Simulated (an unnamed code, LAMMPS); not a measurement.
## Liquid aqueous FeCl2 at 298 K (168 atoms): a reference run and its variants

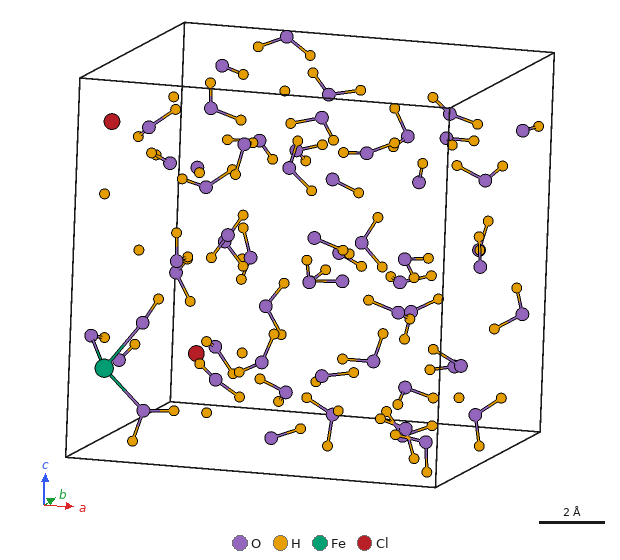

The cell (oxygen purple, hydrogen orange, iron teal, chlorine red). Bonds to atoms that aren't drawn are left out. Some periodic images of atoms are drawn too.

Density of this cell: 1.10 g/cm³. The cell holds 168 atoms: 55 O, 110 H, 1 Fe and 2 Cl. Its edges and angles: a = 11.886 Å, b = 11.886 Å, c = 11.886 Å, α = 90.0°, β = 90.0°, γ = 90.0°. 55 H2O, 1 Fe2+, 2 Cl- placed at random, at 1.1 g/cm³; overlaps pushed apart, then 10 ps at 398 K with divalent ions of Li, Roberts, Chakravorty and Merz (J. Chem. Theory Comput. 9, 2733 (2013)); Joung-Cheatham ions (J. Phys. Chem. B 112, 9020 (2008)); SPC/E water (Berendsen, Grigera and Straatsma, J. Phys. Chem. 91, 6269 (1987)). Snapshot after 20 ps at 298 K and fixed volume.

Geometry: as built.

Reference run: Kohn-Sham DFT, PBE, PAW (set soft_2), plane waves (unnamed code), cutoff 420 eV, Γ point, gaussian smearing of 0.05 eV, spin polarised, started with a moment on one atom, ending at 4.0 μB in the cell.

```
r.m.s. force component                           : 0.5101 eV/Å
pressure                                         : -1.318 GPa
gap (highest filled to lowest empty level) : 0.1526 eV
SCF cycles                                       : 26
time                                             : 82 s on 4 threads of Arm Neoverse V2, shared host
```

**Question.** The same geometry is run again with each of these changes. How far do the results move, and how long does each run take?
- cutoff 500 eV
- dispersion D3(BJ)+ATM
- accuracy high
- functional PBEsol

Differences are against the plane-wave reference (Kohn-Sham DFT, PBE, PAW (set soft_2), plane waves), whose r.m.s. force component is 0.510 eV/Å. Energies are set beside the reference only for runs with its functional, potentials and electron count. The program adds a Pulay correction for the finite basis to its stress, so pressure follows the cutoff otherwise than in a code without one. Times are for 4 threads of Arm Neoverse V2, shared host. The reference's time includes ELF and grids, which some other runs skip.

```
                  run  Δ force, r.m.s. (meV/Å)  share of r.m.s. force (%)  Δ energy (meV/atom)  Δ pressure (GPa)  Δ gap (eV)  cycles     time  host memory (GiB)  moment (μB)
            reference                        -                          -                    -                 -           -      26     82 s                3.7          4.0
        cutoff 500 eV                     5.88                       1.15                -3.84           -0.0375      3.0e-4      27  1.8 min                4.7          4.0
dispersion D3(BJ)+ATM                     2.77                      0.543                    -            -0.584           0      26     86 s                3.7          4.0
        accuracy high                    0.006                     0.0011                    0                 0           0      28     91 s                3.9          4.0
    functional PBEsol                      119                       23.2                    -            -0.722     -0.0229      25     79 s                3.7          4.1
```

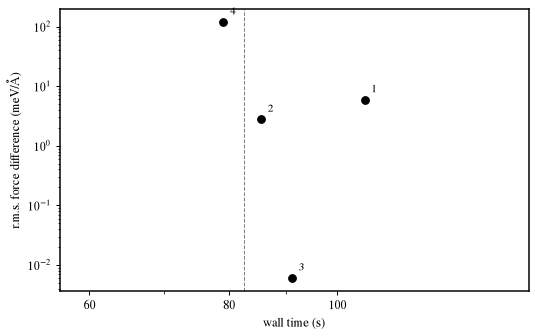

Force difference from the reference against wall time; the dashed line marks the reference's time. Points: 1 cutoff 500 eV; 2 dispersion D3(BJ)+ATM; 3 accuracy high; 4 functional PBEsol.

Among the changes of functional, dispersion, potentials or spin set against this reference, functional PBEsol moves the forces most, by 119 meV/Å r.m.s. (23 %). Among numerical settings the force difference runs from 0.006 meV/Å (accuracy high) to 5.9 meV/Å (cutoff 500 eV). The tighter setting cutoff 500 eV moves forces by 1.2 %, so the reference isn't converged in that respect. In the spin-polarised runs the search for a state of lower energy was switched off. The run was spin polarised, started with a moment on one atom, ending at 4.0 μB in the cell; that starting order needn't be the real material's, and it bears on forces, charges and levels. Without a Hubbard term or exact exchange, open shells on Fe are likely too delocalised.

[Logs are printed without paths, hosts, clocks, repeated set-up lines and the standing remarks that a program may print on its own settings, such as how far it seeks lower states.]

[Hosts, paths, dates, database ids (printed as entryN), source tags and the programs' standing remarks are cut or masked in the printed files.]
